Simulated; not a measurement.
# How Ir expands on heating

Iridium (Ir), cubic, space group Fm3̄m (No. 225), a = 3.830 Å. Computed with PBEsol phonons from the program in the quasi-harmonic approximation.

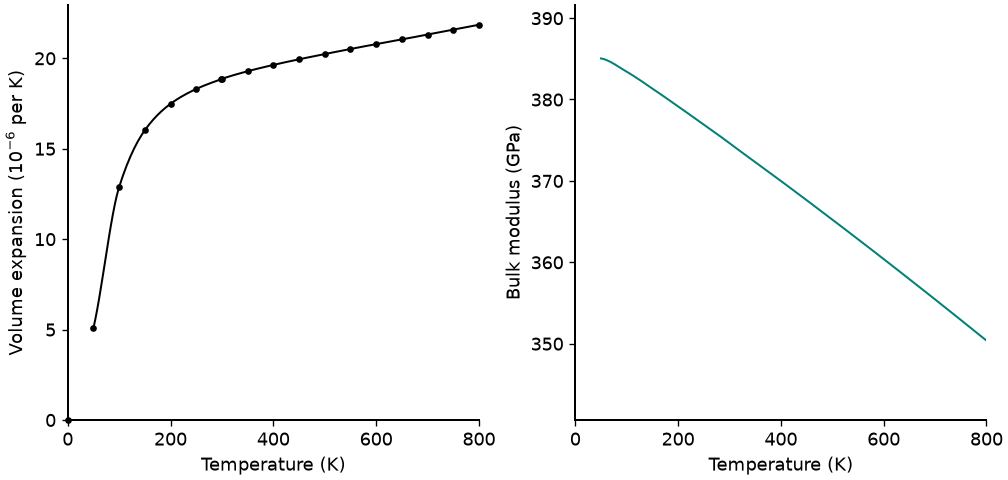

At 300 K the volume grows by 18.9 × 10⁻⁶ per kelvin, which is 6.3 × 10⁻⁶ for a length. The bulk modulus falls from 385 GPa near 0 K to 350 GPa at 800 K. These are quasi-harmonic values: phonons at several volumes, no other anharmonic effects.

Measured cost: 14 min on 8 threads of Arm Neoverse N1, shared host (DFPT phonons and thermal expansion, PBEsol, Ir, 1 atom, k-mesh 20×20×20, cutoff 487.2 eV, q-mesh 4×4×4).
